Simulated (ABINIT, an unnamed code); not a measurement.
# KBr (Fm-3m): response to strain, field and displacements

Wanted: the second derivatives of the energy of KBr (Fm-3m) by strain, field and displacement.

Calculated with ABINIT 10.8.3; DFT LDA, scalar-relativistic, plane waves, JTH PAW pseudopotentials.

**1. Set-up**

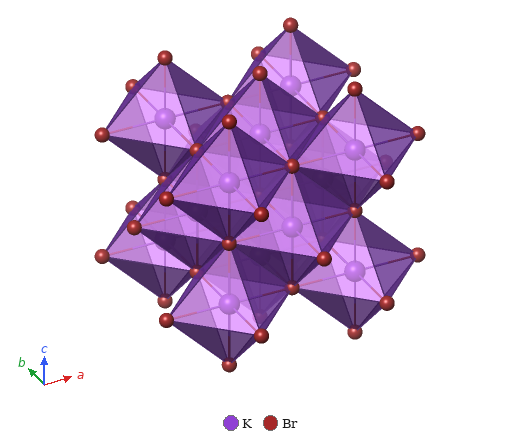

The cell as given, from a free direction (potassium purple, bromine red). This picture shows the conventional cell, with its axes. Some periodic images of atoms are drawn too.

Coordinates:

```cif
data_structure
_symmetry_space_group_name_H-M 'Fm-3m'
_symmetry_Int_Tables_number 225
_cell_length_a 6.3719
_cell_length_b 6.3719
_cell_length_c 6.3719
_cell_angle_alpha 90.000
_cell_angle_beta 90.000
_cell_angle_gamma 90.000
_cell_volume 258.71
loop_
_atom_site_label
_atom_site_type_symbol
_atom_site_symmetry_multiplicity
_atom_site_Wyckoff_symbol
_atom_site_fract_x
_atom_site_fract_y
_atom_site_fract_z
_atom_site_occupancy
K1 K 4 a 0.00000 0.00000 0.00000 1
Br1 Br 4 b 0.00000 0.50000 0.00000 1
```

**2. Relaxation**

The harmonic expansion needs vanishing forces, and a free crystal bears no stress, so cell and atoms are brought to rest. Stress is more sensitive to the basis than forces are: the last 3 Ha under the cutoff are smoothed with ecutsm.

The starting cell comes from a relaxation made beforehand in the unnamed code (LDA, PAW).

relax.abi

```
# relaxation
ionmov 2
optcell 2
dilatmx 1.08
ntime 40
tolmxf 1.0d-05
tolvrs 1.0d-14
prtwf 0
prtden 0
chksymtnons 0

# basis, mesh and filling
ecut 24.0
ecutsm 3.0
pawecutdg 48.0
ngkpt 6 6 6
nshiftk 1
shiftk 0.0 0.0 0.0
istwfk *1
occopt 1
nband 8
nstep 100
diemac 9.0
prtebands 0
prtgsr 0

# cell and atoms
acell 8.514427383 8.514427383 8.514427383
rprim 
    -0.7071067812 0.0 0.7071067812
    0.0 0.7071067812 0.7071067812
    -0.7071067812 0.7071067812 0.0
ntypat 2
znucl 19 35
natom 2
typat 1 2
xred 
    0.0 0.0 0.0
    0.5 0.5 0.5
pp_dirpath "./pseudo"
pseudos "K.xml, Br.xml"
```

On the command line:

```bash
> OMP_NUM_THREADS=1 mpirun -n 4 abinit relax.abi > relax.log
```

Numbers of over 12 decimals in the logs are rounded to 6 here.

relax.abo, the main output file:

```text
[banners, grids, parts of the stress and lines that vanish by symmetry left out]
- input  file    -> relax.abi
- output file    -> relax.abo
- root for input  files -> relaxi
[...]
Symmetries : space group Fm -3 m (#225); Bravais cF (face-center cubic)
[...]
mpw =        3119          nfft =       91125          nkpt =          16
[...]
== DATASET  1 ==================================================================
[...]
cutoff_energies: {ecut:  24.0, pawecutdg:  48.0, }
[...]
ETOT  1  -42.329967483317    -4.233E+01 5.071E-02 2.950E+00
 ETOT  2  -42.386667818047    -5.670E-02 3.862E-05 9.482E-01
 ETOT  3  -42.385853440885     8.144E-04 2.157E-06 2.193E-01
 ETOT  4  -42.385753678820     9.976E-05 8.723E-07 1.025E-02
 ETOT  5  -42.385758049045    -4.370E-06 8.855E-07 1.184E-04
[...]
At SCF step   16       nres2   =  2.23E-15 < tolvrs=  1.00E-14 =>converged.
[...]
sigma(1 1)= -3.29810581E-06  sigma(3 2)=  0.00000000E+00
  sigma(2 2)= -3.29810581E-06  sigma(3 1)=  0.00000000E+00
  sigma(3 3)= -3.29810581E-06  sigma(2 1)=  0.00000000E+00
[...]
convergence: {deltae:  2.842E-14, res2:  2.230E-15, residm:  8.025E-18, diffor: null, }
etotal    :  -4.23857589E+01
[...]
ETOT  1  -42.385759659173    -4.239E+01 1.683E-09 1.122E-04
[...]
At SCF step   11       nres2   =  7.88E-16 < tolvrs=  1.00E-14 =>converged.
[...]
sigma(1 1)= -3.08949499E-06  sigma(3 2)=  0.00000000E+00
  sigma(2 2)= -3.08949499E-06  sigma(3 1)=  0.00000000E+00
  sigma(3 3)= -3.08949499E-06  sigma(2 1)=  0.00000000E+00
[...]
convergence: {deltae:  8.527E-13, res2:  7.875E-16, residm:  8.321E-18, diffor: null, }
etotal    :  -4.23857593E+01
[...]
ETOT  1  -42.385837356149    -4.239E+01 3.684E-07 2.479E-02
[...]
ETOT 12  -42.385762295563     1.918E-13 3.804E-16 1.830E-14
 ETOT 13  -42.385762295565    -2.345E-12 4.650E-18 4.833E-15
 At SCF step   13       nres2   =  4.83E-15 < tolvrs=  1.00E-14 =>converged.
[...]
sigma(1 1)= -2.53400447E-08  sigma(3 2)=  0.00000000E+00
  sigma(2 2)= -2.53400447E-08  sigma(3 1)=  0.00000000E+00
  sigma(3 3)= -2.53400447E-08  sigma(2 1)=  0.00000000E+00
[...]
convergence: {deltae: -2.345E-12, res2:  4.833E-15, residm:  4.650E-18, diffor: null, }
etotal    :  -4.23857623E+01
[...]
At Broyd/MD step   3, gradients are converged :
[...]
sigma(1 1)= -2.53400447E-08  sigma(3 2)=  0.00000000E+00
  sigma(2 2)= -2.53400447E-08  sigma(3 1)=  0.00000000E+00
  sigma(3 3)= -2.53400447E-08  sigma(2 1)=  0.00000000E+00
[...]
- sigma(1 1)= -7.45529855E-04  sigma(3 2)=  0.00000000E+00
- sigma(2 2)= -7.45529855E-04  sigma(3 1)=  0.00000000E+00
- sigma(3 3)= -7.45529855E-04  sigma(2 1)=  0.00000000E+00
[...]
fcart     -0.0000000000E+00 -0.0000000000E+00 -0.0000000000E+00
           strten     -2.5340044720E-08 -2.5340044719E-08 -2.5340044722E-08
================================================================================

[key lines of the parts left out:]
pressure_GPa:   7.4553E-04
Total energy DC (eV): -8.71832422232012E+04
```

Wall time 21 s (4 MPI ranks of Arm Neoverse V1, shared host).

Step by step:

| step | energy less that of the first step (eV) | largest force (eV/Å) | volume (Å³) |
| --- | --- | --- | --- |
| 1 | 0.0000 | 0.0000 | 64.68 |
| 2 | 0.0000 | 0.0000 | 64.70 |
| 3 | -0.0001 | 0.0000 | 64.98 |

| conventional cell, symmetrised | before | after | change |
| --- | --- | --- | --- |
| a (Å) | 6.372 | 6.382 | +0.2 % |
| b (Å) | 6.372 | 6.382 | +0.2 % |
| c (Å) | 6.372 | 6.382 | +0.2 % |
| volume (Å³/atom) | 32.34 | 32.49 | +0.5 % |

The relaxed structure:

```xyz
2
Lattice="-3.1910 0.0000 3.1910 0.0000 3.1910 3.1910 -3.1910 3.1910 0.0000" Properties=species:S:1:pos:R:3 pbc="T T T"
K     0.0000    0.0000    0.0000
Br   -3.1910    3.1910    3.1910
```

Numbers from this step:

```yaml
volume_per_atom: 32.49 Å³
pressure: 7.46e-4 GPa
```

The volume changes by +0.5 % from the cell with which this run began.

**3. Ground state**

The response is built on these wavefunctions, so the potential is converged far more tightly than an energy would need. The mesh is shifted off Γ, since shifted meshes converge sums over the zone faster. ecutsm smooths the kinetic energy at the cutoff, which the strain response needs since the basis changes with the cell.

gs.abi

```
# ground state
tolvrs 1.0d-16
prtden 1
prtwf 1

# basis, mesh and filling
ecut 24.0
ecutsm 3.0
pawecutdg 48.0
ngkpt 4 4 4
nshiftk 4
shiftk 
    0.5 0.5 0.5
    0.5 0.0 0.0
    0.0 0.5 0.0
    0.0 0.0 0.5
istwfk *1
occopt 1
nband 8
nstep 100
diemac 9.0
prtebands 0
prtgsr 0

# cell and atoms
acell 8.527805118 8.527805118 8.527805118
rprim 
    -0.7071067812 0.0 0.7071067812
    0.0 0.7071067812 0.7071067812
    -0.7071067812 0.7071067812 0.0
ntypat 2
znucl 19 35
natom 2
typat 1 2
xred 
    0.0 0.0 0.0
    0.5 0.5 0.5
pp_dirpath "./pseudo"
pseudos "K.xml, Br.xml"
```

On the command line:

```bash
> OMP_NUM_THREADS=1 mpirun -n 4 abinit gs.abi > gs.log
```

gs.abo, the main output file:

```text
[banners, grids, parts of the stress and lines that vanish by symmetry left out]
- input  file    -> gs.abi
- output file    -> gs.abo
- root for input  files -> gsi
[...]
Symmetries : space group Fm -3 m (#225); Bravais cF (face-center cubic)
[...]
mpw =        2493          nfft =       64000          nkpt =          10
[...]
== DATASET  1 ==================================================================
[...]
cutoff_energies: {ecut:  24.0, pawecutdg:  48.0, }
[...]
ETOT  1  -42.333503245193    -4.233E+01 5.892E-02 2.068E+00
 ETOT  2  -42.386763628301    -5.326E-02 2.943E-05 6.453E-01
 ETOT  3  -42.385883459835     8.802E-04 1.652E-06 1.446E-01
 ETOT  4  -42.385749732178     1.337E-04 2.670E-06 6.170E-03
 ETOT  5  -42.385762356018    -1.262E-05 8.547E-07 1.721E-04
[...]
ETOT 17  -42.385763507399     1.030E-12 1.454E-19 1.131E-16
 ETOT 18  -42.385763507401    -1.762E-12 3.005E-21 2.680E-17
 At SCF step   18       nres2   =  2.68E-17 < tolvrs=  1.00E-16 =>converged.
[...]
sigma(1 1)=  1.08383736E-08  sigma(3 2)=  0.00000000E+00
  sigma(2 2)=  1.08383736E-08  sigma(3 1)=  0.00000000E+00
  sigma(3 3)=  1.08383736E-08  sigma(2 1)=  0.00000000E+00
[...]
convergence: {deltae: -1.762E-12, res2:  2.680E-17, residm:  3.005E-21, diffor: null, }
etotal    :  -4.23857635E+01
[...]
sigma(1 1)=  1.08383736E-08  sigma(3 2)=  0.00000000E+00
  sigma(2 2)=  1.08383736E-08  sigma(3 1)=  0.00000000E+00
  sigma(3 3)=  1.08383736E-08  sigma(2 1)=  0.00000000E+00
[...]
- sigma(1 1)=  3.18875960E-04  sigma(3 2)=  0.00000000E+00
- sigma(2 2)=  3.18875960E-04  sigma(3 1)=  0.00000000E+00
- sigma(3 3)=  3.18875960E-04  sigma(2 1)=  0.00000000E+00
[...]
fcart     -0.0000000000E+00 -0.0000000000E+00 -0.0000000000E+00
           strten      1.0838373585E-08  1.0838373584E-08  1.0838373586E-08
================================================================================

[key lines of the parts left out:]
pressure_GPa:  -3.1888E-04
Total energy DC (eV): -8.71832422561769E+04
```

Wall time 6.6 s (4 MPI ranks); 26 s of CPU time.

Numbers from this step:

```yaml
pressure: -3.19e-4 GPa
```

The cell stands at -3.2e-4 GPa, close enough for phonons.

**4. The gap at rest**

Empty bands on the ground state's density check that the gap assumed so far is there in this cell.

gap.abi

```
# empty bands on the ground state's density
iscf -2
getden_filepath "gso_DEN"
tolwfr 1.0d-12
nbdbuf 2
prtwf 0

# basis, mesh and filling
ecut 24.0
ecutsm 3.0
pawecutdg 48.0
ngkpt 6 6 6
nshiftk 1
shiftk 0.0 0.0 0.0
istwfk *1
occopt 1
nband 12
nstep 100
diemac 9.0
prtebands 0
prtgsr 0

# cell and atoms
acell 8.527805118 8.527805118 8.527805118
rprim 
    -0.7071067812 0.0 0.7071067812
    0.0 0.7071067812 0.7071067812
    -0.7071067812 0.7071067812 0.0
ntypat 2
znucl 19 35
natom 2
typat 1 2
xred 
    0.0 0.0 0.0
    0.5 0.5 0.5
pp_dirpath "./pseudo"
pseudos "K.xml, Br.xml"
```

On the command line:

```bash
> OMP_NUM_THREADS=1 mpirun -n 4 abinit gap.abi > gap.log
```

gap.abo, the main output file:

```text
[banners, grids, parts of the stress and lines that vanish by symmetry left out]
- input  file    -> gap.abi
- output file    -> gap.abo
- root for input  files -> gapi
[...]
Symmetries : space group Fm -3 m (#225); Bravais cF (face-center cubic)
[...]
mpw =        2488          nfft =       64000          nkpt =          16
[...]
== DATASET  1 ==================================================================
[...]
cutoff_energies: {ecut:  24.0, pawecutdg:  48.0, }
[...]
-outvars: echo values of variables after computation
            acell      8.5278051180E+00  8.5278051180E+00  8.5278051180E+00 Bohr
================================================================================
```

Elapsed: 4.4 s, on 4 MPI ranks; 17 s of CPU time.

Numbers from this step:

```
gap on the k-mesh : 4.302 eV
```

In this cell the gap on the mesh is 4.3 eV, direct, so fixed occupations hold.

**5. Zone-centre response**

The derivative of the wavefunctions by k comes first, since the response to a field is built on it; then the field and the displacements that symmetry doesn't supply are solved at q = 0. Strain perturbations add the elastic tensor; with an inversion centre the piezoelectric one vanishes.

It reads the wavefunctions written in step 3.

dfpt_gamma.abi

```
ndtset 2

# common to the responses
getwfk_filepath "gso_WFK"
kptopt 2
nqpt 1
qpt 0.0 0.0 0.0
asr 0
chneut 0

# d/dk
rfelfd1 2
rfdir1 1 1 1
iscf1 -3
tolwfr1 1.0d-20

# displacements, field, strain
rfphon2 1
rfatpol2 1 2
rfdir2 1 1 1
rfelfd2 3
getddk2 1
rfstrs2 3
tolvrs2 1.0d-10
prtwf2 0

# basis, mesh and filling
ecut 24.0
ecutsm 3.0
pawecutdg 48.0
ngkpt 4 4 4
nshiftk 4
shiftk 
    0.5 0.5 0.5
    0.5 0.0 0.0
    0.0 0.5 0.0
    0.0 0.0 0.5
istwfk *1
occopt 1
nband 8
nstep 100
diemac 9.0
prtebands 0
prtgsr 0

# cell and atoms
acell 8.527805118 8.527805118 8.527805118
rprim 
    -0.7071067812 0.0 0.7071067812
    0.0 0.7071067812 0.7071067812
    -0.7071067812 0.7071067812 0.0
ntypat 2
znucl 19 35
natom 2
typat 1 2
xred 
    0.0 0.0 0.0
    0.5 0.5 0.5
pp_dirpath "./pseudo"
pseudos "K.xml, Br.xml"
```

On the command line:

```bash
> OMP_NUM_THREADS=1 mpirun -n 4 abinit dfpt_gamma.abi > dfpt_gamma.log
```

dfpt_gamma.abo, the main output file:

```text
[banners, grids, parts of the stress and lines that vanish by symmetry left out]
- input  file    -> dfpt_gamma.abi
- output file    -> dfpt_gamma.abo
- root for input  files -> dfpt_gammai
[...]
DATASET    1 : space group Fm -3 m (#225); Bravais cF (face-center cubic)
[...]
nfft =       64000          nkpt =         128
[...]
DATASET    2 : space group Fm -3 m (#225); Bravais cF (face-center cubic)
[...]
nfft =       64000          nkpt =         128
[...]
== DATASET  1 ==================================================================
[...]
cutoff_energies: {ecut:  24.0, pawecutdg:  48.0, }
[...]
Perturbation : derivative vs k along direction   1
[...]
-ETOT  1  -12.263742135200     -1.226E+01 5.936E-02 0.000E+00
 ETOT  2  -12.293941329438     -3.020E-02 1.171E-03 0.000E+00
 ETOT  3  -12.294142792173     -2.015E-04 3.879E-06 0.000E+00
 ETOT  4  -12.294144618598     -1.826E-06 4.392E-08 0.000E+00
 ETOT  5  -12.294144638735     -2.014E-08 1.431E-09 0.000E+00
[...]
At SCF step   12   max residual=  9.96E-21 < tolwfr=  1.00E-20 =>converged.
[...]
Perturbation : derivative vs k along direction   2
[...]
-ETOT  1  -12.263742135008     -1.226E+01 5.936E-02 0.000E+00
[...]
At SCF step   12   max residual=  9.96E-21 < tolwfr=  1.00E-20 =>converged.
[...]
Perturbation : derivative vs k along direction   3
[...]
-ETOT  1  -12.263742134816     -1.226E+01 5.936E-02 0.000E+00
[...]
At SCF step   12   max residual=  9.96E-21 < tolwfr=  1.00E-20 =>converged.
[...]
== DATASET  2 ==================================================================
[...]
cutoff_energies: {ecut:  24.0, pawecutdg:  48.0, }
[...]
Perturbation : displacement of atom   1   along direction   1
[...]
-ETOT  1   1014.8027960688     -2.750E+02 3.253E+00 5.364E+06
[...]
At SCF step   14       vres2   =  3.48E-12 < tolvrs=  1.00E-10 =>converged.
[...]
Perturbation : displacement of atom   2   along direction   1
[...]
-ETOT  1   211.31473740159     -2.014E+02 8.191E-01 1.538E+06
[...]
At SCF step   13       vres2   =  8.62E-12 < tolvrs=  1.00E-10 =>converged.
[...]
Perturbation : homogeneous electric field along direction   1
[...]
-ETOT  1  -39.892264555107     -3.989E+01 7.368E-01 5.141E+04
[...]
At SCF step   12       vres2   =  2.41E-11 < tolvrs=  1.00E-10 =>converged.
[...]
-ETOT  1   8.263029     -2.098E+01 6.802E+00 4.298E+04
[...]
At SCF step   18       vres2   =  2.88E-11 < tolvrs=  1.00E-10 =>converged.
[...]
-ETOT  1   8.263150     -2.098E+01 6.802E+00 4.298E+04
[...]
-ETOT  1   8.262921     -2.098E+01 6.802E+00 4.298E+04
[...]
-ETOT  1  0.525684     -1.467E+01 1.703E-01 1.739E+03
[...]
-ETOT  1  0.525684     -1.467E+01 1.703E-01 1.739E+03
[...]
At SCF step   10       vres2   =  9.14E-11 < tolvrs=  1.00E-10 =>converged.
[...]
-ETOT  1  0.525625     -1.467E+01 1.703E-01 1.739E+03
[...]
ETOT  9  7.46469388505443E-02 -3.288E-11 1.608E-13 2.139E-09
 ETOT 10  7.46469388496100E-02 -9.361E-13 5.932E-15 9.059E-11
 At SCF step   10       vres2   =  9.06E-11 < tolvrs=  1.00E-10 =>converged.
[...]
Dielectric tensor, in cartesian coordinates,
[...]
1    4   1    4         2.6971390644        -0.0000000000
   1    4   2    4        -0.0000000000        -0.0000000000
   1    4   3    4        -0.0000000000        -0.0000000000
   2    4   1    4        -0.0000000000        -0.0000000000
   2    4   2    4         2.6971390644        -0.0000000000
   2    4   3    4         0.0000000000        -0.0000000000
   3    4   1    4        -0.0000000000        -0.0000000000
   3    4   2    4         0.0000000000        -0.0000000000
   3    4   3    4         2.6971390644        -0.0000000000
  Effective charges, in cartesian coordinates,
[...]
1    1   1    4         1.0964374444         0.0000000000
   2    1   1    4        -0.0000000000         0.0000000000
   3    1   1    4         0.0000000000         0.0000000000
   1    2   1    4        -1.0956638560         0.0000000000
   2    2   1    4         0.0000000000         0.0000000000
[...]
Effective charges, in cartesian coordinates,
[...]
Rigid-atom elastic tensor , in cartesian coordinates,
[...]
Rigid-atom proper piezoelectric tensor, in cartesian coordinates,
[...]
2    4   2    6         0.0000000000         0.0000000000
   2    4   3    6         0.0000000000         0.0000000000
   3    4   1    5        -0.0000000000         0.0000000000
   3    4   2    5        -0.0000000000         0.0000000000
   3    4   3    5        -0.0000000000         0.0000000000
   3    4   1    6         0.0000000000         0.0000000000
   3    4   2    6        -0.0000000000         0.0000000000
   3    4   3    6         0.0000000000         0.0000000000
  Warning: The rigid-atom proper piezoelectric tensor
[...]
Phonon wavevector (reduced coordinates) :  0.00000  0.00000  0.00000
 Phonon energies in Hartree :
[...]
Phonon frequencies in cm-1    :
-  5.973319E+00  5.973319E+00  5.973319E+00  1.300333E+02  1.300333E+02
-  1.300333E+02
  Phonon at Gamma, with non-analyticity in the
[...]
Phonon energies in Hartree :
[...]
Phonon frequencies in cm-1    :
-  5.973319E+00  5.973319E+00  5.977418E+00  1.300333E+02  1.300333E+02
-  1.725077E+02
  Phonon at Gamma, with non-analyticity in the
[...]
Phonon energies in Hartree :
[...]
Phonon frequencies in cm-1    :
-  5.973319E+00  5.973319E+00  5.977417E+00  1.300333E+02  1.300333E+02
-  1.725077E+02
  Phonon at Gamma, with non-analyticity in the
[...]
Phonon energies in Hartree :
[...]
Phonon frequencies in cm-1    :
-  5.973319E+00  5.973319E+00  5.977417E+00  1.300333E+02  1.300333E+02
-  1.725077E+02
[...]
fcart2     0.0000000000E+00  0.0000000000E+00  0.0000000000E+00
           strten2     0.0000000000E+00  0.0000000000E+00  0.0000000000E+00
================================================================================
```

Run time: 3.3 min. Hardware: 4 MPI ranks; 13 min of CPU time.

This step gave:

```yaml
miss_of_the_charge_sum_rule: 7.74e-4 e
largest_acoustic_frequency_at_the_zone_centre_before_the_sum_rule: 5.97 cm⁻¹
highest_optical_zone_centre_mode_no_lo_to_term: 130.0 cm⁻¹
lowest_optical_zone_centre_mode: 130.0 cm⁻¹
mean_high_frequency_dielectric_constant: 2.697
largest_born_charge_in_size_third_of_the_trace: 1.096 e
```

Born charge (rows field, columns displacement), before the sum rule (e), principal values of the symmetric part by kind of site:

| atom | atoms with these values | low | middle | high | mean |
| --- | --- | --- | --- | --- | --- |
| K1 | 1 | 1.10 | 1.10 | 1.10 | 1.10 |
| Br2 | 1 | -1.10 | -1.10 | -1.10 | -1.10 |

In full for K1:

```
1.10 0.00 0.00
0.00 1.10 0.00
0.00 0.00 1.10
```

High-frequency dielectric tensor:

```
2.70 0.00 0.00
0.00 2.70 0.00
0.00 0.00 2.70
```

The acoustic modes at Γ come out as far as 6.0 cm⁻¹ from zero, where they should vanish, a small numerical error; the Born charges miss their sum rule by 7.7e-4 e, which is good.

(Part 1 of 3 ends here.)

[Host names and launcher messages were left out of these logs when they were recorded.]

[Logs are printed without paths, hosts, clocks, repeated set-up lines and the standing remarks that a program may print on its own settings, such as how far it seeks lower states.]

[Hosts, paths, dates, database ids (printed as entryN), source tags and the programs' standing remarks are cut or masked in the printed files.]
